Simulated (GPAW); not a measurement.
# Energy-loss spectra of GaAs at finite momentum

What would EELS show for GaAs at finite q?

Main program and level: GPAW 26.7.0; DFT, LDA, plane-wave PAW (GPAW data sets), scalar-relativistic, RPA, finite momentum transfer.

## Step 1: The structure

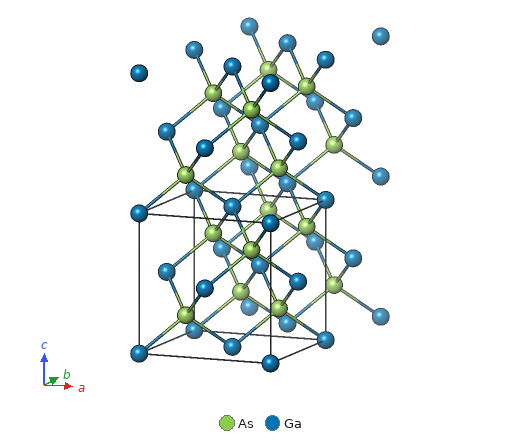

Start, viewed slightly off an axis; arsenic green, gallium blue. 1×2×2 cells are drawn. This picture shows the conventional cell, with its axes. Bonds to atoms that aren't drawn are left out. Some periodic images of atoms are drawn too.

As a file:

```cif
data_structure
_symmetry_space_group_name_H-M 'P 1'
_symmetry_Int_Tables_number 1
_cell_length_a 3.9978
_cell_length_b 3.9978
_cell_length_c 3.9978
_cell_angle_alpha 60.000
_cell_angle_beta 60.000
_cell_angle_gamma 60.000
_cell_volume 45.18
loop_
_atom_site_label
_atom_site_type_symbol
_atom_site_fract_x
_atom_site_fract_y
_atom_site_fract_z
_atom_site_occupancy
As1 As 0.75000 0.75000 0.75000 1
Ga2 Ga 0.00000 0.00000 0.00000 1
```

## Step 2: Ground state

The self-consistent density comes first; it also tells whether there is a gap, which decides the occupations and the need for a Drude term.

This step: DFT, LDA, plane-wave PAW (GPAW data sets), scalar-relativistic, ground state (GPAW 26.7.0).

Input file gs.py:

```python
from ase import Atoms
from ase.dft.bandgap import bandgap
from gpaw import GPAW, PW, FermiDirac

atoms = Atoms(['As', 'Ga'],
              cell=[[0.000000000000, 2.826850000000, 2.826850000000],
                    [2.826850000000, 0.000000000000, 2.826850000000],
                    [2.826850000000, 2.826850000000, 0.000000000000]],
              scaled_positions=[[0.750000000000, 0.750000000000, 0.750000000000],
                                [0.000000000000, 0.000000000000, 0.000000000000]],
              pbc=[True, True, True])
atoms.calc = GPAW(mode=PW(500), xc='LDA', kpts={'size': (7, 7, 7), 'gamma': True},
                  occupations=FermiDirac(0.05), maxiter=150, txt='gs.txt')
print('energy (eV)', atoms.get_potential_energy())
print('Fermi level (eV)', atoms.calc.get_fermi_level())
print('valence electrons', atoms.calc.get_number_of_electrons())
print('gap (eV)', bandgap(atoms.calc, output=None)[0])
print('direct gap (eV)', bandgap(atoms.calc, direct=True, output=None)[0])
atoms.calc.write('gs.gpw')
```

Started as:

```sh
OMP_NUM_THREADS=1 python gs.py
```

Numbers of over 12 decimals in the logs are rounded to 6 here.

The program printed:

```text
__  _  _
 | _ |_)|_||  |
 |__||  | ||/\| - 26.7.0

Versions:
  Python: 3.12.14
  ASE:    3.29.0
  Numpy:  2.5.5
  Scipy:  1.18.1
  Libxc:  7.0.0

Input parameters:
  mode=PW(ecut=500.0),
  kpts=MonkhorstPack(size=(7, 7, 7), gamma=True),
  maxiter=150,
  occupations=Occupations(name='fermi-dirac', width=0.05, fixmagmom=False),
  xc=XC(name='LDA')

Diagonalizing LCAO Hamiltonian
Converting LCAO to pw mode

[...]
|          1 |         4.613 |     1.970 |
|          2 |         4.613 |     1.970 |
[...]
|          6 |         8.336 |     0.000 |
|          7 |         8.336 |     0.000 |

Gap: 0.361 eV
Transition (v -> c):
  (s=0, k=0, n=3, [0.00, 0.00, 0.00]) -> (s=0, k=0, n=4, [0.00, 0.00, 0.00])
No difference between direct/indirect transitions

--- standard output ---
energy (eV) -9.602903
Fermi level (eV) 4.822541
valence electrons 8.0
gap (eV) 0.361257
direct gap (eV) 0.361257
[key lines of the parts left out:]
Converged in 8 steps
Free energy:      -9.602965
dipole moment: (-11.038551, -11.038551, -11.038551)  # |e|*Ang
```

It took 3.6 s on 1 thread of Arm Neoverse V2, shared host; peak memory 0.13 GiB.

This step gave:

- energy: -9.603 eV
- Fermi energy: 4.823 eV
- gap on the k-mesh: 0.3613 eV
- direct gap on the mesh: 0.3613 eV
- electrons: 8

There is a gap, 0.36 eV on this mesh (points off the mesh can give less).

## Step 3: Bands for the response

The response needs many more empty bands than the density does.

This step: DFT, LDA, plane-wave PAW (GPAW data sets), scalar-relativistic, bands at fixed density (GPAW 26.7.0).

Input file nscf.py:

```python
from ase.dft.bandgap import bandgap
from gpaw import GPAW, FermiDirac

calc = GPAW('gs.gpw').fixed_density(kpts={'size': (16, 16, 16), 'gamma': True}, nbands=34, convergence={'bands': 28},
                                    occupations=FermiDirac(0.001), txt='nscf.txt')
print('gap (eV)', bandgap(calc, output=None)[0])
print('direct gap (eV)', bandgap(calc, direct=True, output=None)[0])
print('top band over the Fermi level (eV)', min(calc.get_eigenvalues(kpt=k)[27] for k in range(len(calc.get_ibz_k_points()))) - calc.get_fermi_level())
calc.write('full.gpw', mode='all')
```

Started as:

```sh
OMP_NUM_THREADS=1 python nscf.py
```

The program printed:

```text
Diagonalizing LCAO Hamiltonian
Converting LCAO to pw mode
convergence criteria:
- Maximum integral of absolute [eigenst]ate change: 4e-08 eV^2 / valence electron
maximum number of iterations: 150

SCF iterations
|iter     |      energy | eigst |  dens |
|iter:   1||             | +3.56 |       |
|iter:   2||             | +1.82 |       |
|iter:   3||             | -0.23 |       |
[...]
|iter:   7||             | -6.04 |       |
|iter:   8||             | -7.06 |       |
|iter:   9||             | -7.62c|       |
SCF steps: 9
  __  _  _
 | _ |_)|_||  |
 |__||  | ||/\| - 26.7.0

Versions:
  Python: 3.12.14
  ASE:    3.29.0
  Numpy:  2.5.5
  Scipy:  1.18.1
  Libxc:  7.0.0

Input parameters:
  mode=PW(ecut=500.0),
  convergence={'bands': 28},
  gpts=array([21, 21, 21]),
  kpts=MonkhorstPack(size=(16, 16, 16), gamma=True),
  maxiter=150,
  nbands=34,
  occupations=Occupations(name='fermi-dirac', width=0.001, fixmagmom=False),
  parallel={},
  xc=XC(name='LDA')

--- standard output ---
gap (eV) 0.361257
direct gap (eV) 0.361257
top band over the Fermi level (eV) 27.947045
```

It took 89 s on 1 thread; peak memory 0.26 GiB.

## Step 4: Loss at finite momentum

The inverse dielectric function at finite momentum is what electrons and inelastic X-rays measure.

This step: DFT, LDA, plane-wave PAW (GPAW data sets), scalar-relativistic, RPA, finite momentum transfer (GPAW 26.7.0).

Input file eels.py:

```python
import numpy as np
from gpaw.response.df import DielectricFunction

df = DielectricFunction('full.gpw', frequencies={'type': 'nonlinear', 'domega0': 0.03, 'omega2': 8},
                        ecut=50,
                        eta=0.1,
                        nbands=28,
                        txt='df.txt')
for i, q_c in enumerate([[0.1250000000, 0.0000000000, 0.0000000000], [0.2500000000, 0.0000000000, 0.0000000000], [0.5000000000, 0.0000000000, 0.0000000000]]):
    df.get_eels_spectrum(xc='RPA', q_c=np.array(q_c), filename=f'eels_{i}.csv')
```

Started as:

```sh
OMP_NUM_THREADS=1 python eels.py
```

The program printed:

```text
Using integrator: PointIntegrator
NonLinearFrequencyDescriptor(from 0.000 to 46.201 eV, 455 points)
Nonperiodic BCs:  [False False False]
Using integrator: PointIntegrator
NonLinearFrequencyDescriptor(from 0.000 to 46.201 eV, 455 points)
Nonperiodic BCs:  [False False False]

Calculating chi0 body with:
    Ground state adapter containing:
    Number of spins: 1
    Number of kpoints: 4096
    Number of irreducible kpoints: 145
    Number of completely occupied states: 4
    Number of partially occupied states: 4

    Linear response parametrization:
    q_c: [0.125, 0.0, 0.0]
    Number of frequency points: 455
    Planewave cutoff: 50.0
    Number of bands: 28
    Number of planewaves: 37
    Broadening (eta): 0.1

Integrating chi0 body.

Symmetries of q_c:
    Direct symmetries (Uq -> q): 6
    Indirect symmetries (TUq -> q): 0
In total 6 allowed symmetries.

816 groups of equivalent kpoints. 80.078125% reduction.

Integral kind: spectral function
```

Elapsed: 52 s, on 1 thread; peak memory 0.23 GiB.

Read-outs, printed or worked out from the files:

| Item | Value |
| --- | --- |
| centre of weight of the strongest loss peak in the window | 16.82 eV |

The loss function −Im 1/ε(q,E) has structure finer than the step of the table below, so its rows give means over 2.5 eV, whole bins alone (the curve runs from 0 to 27.8 eV). Peaks (eV: height): q = 0.24 Å⁻¹ 16.34: 3.36; q = 0.48 Å⁻¹ 17.94: 3.25; q = 0.96 Å⁻¹ 21.89: 2.12.

The momentum lies along (-0.58, 0.58, 0.58); shown as far as the bands summed reach, 28 eV; sum at mesh points, not converged in k. Table of loss function −Im 1/ε(q,E) by energy loss; means over each step:

```csv
energy loss (eV),q = 0.24 Å⁻¹,q = 0.48 Å⁻¹,q = 0.96 Å⁻¹
2.5,0.0262,0.0131,0.00802
5.0,0.0770,0.0682,0.0561
7.5,0.158,0.145,0.115
10.0,0.324,0.297,0.208
12.5,0.729,0.600,0.381
15.0,2.23,1.60,0.649
17.5,2.93,2.80,1.27
20.0,1.22,1.55,1.60
22.5,0.479,0.669,1.76
25.0,0.309,0.370,0.709
```

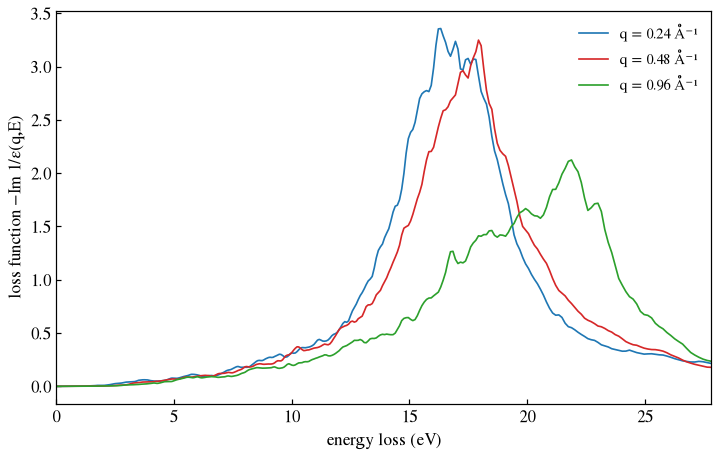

Loss function −Im 1/ε(q,E) against energy loss.

## Step 5: Results

| Item | Value |
| --- | --- |
| centre of weight of the strongest loss peak in the window (loss at finite momentum, q = 0.24 per Å) | 16.8 eV |

**Reading.** At q = 0.24 Å⁻¹ the loss function has distinct maxima near 16.3 eV and 17.0 eV. Heights and fine structure depend on the k-mesh and the broadening typed. The window ends at 28 eV, and stronger loss can lie above it. Excitons are missing, and the LDA gap sets the onset of loss too low as a rule.

[Machine, clock and banner lines and Python warnings are left out of the logs.]

[Logs are printed without paths, hosts, clocks, repeated set-up lines and the standing remarks that a program may print on its own settings, such as how far it seeks lower states.]

[Hosts, paths, dates, database ids (printed as entryN), source tags and the programs' standing remarks are cut or masked in the printed files.]
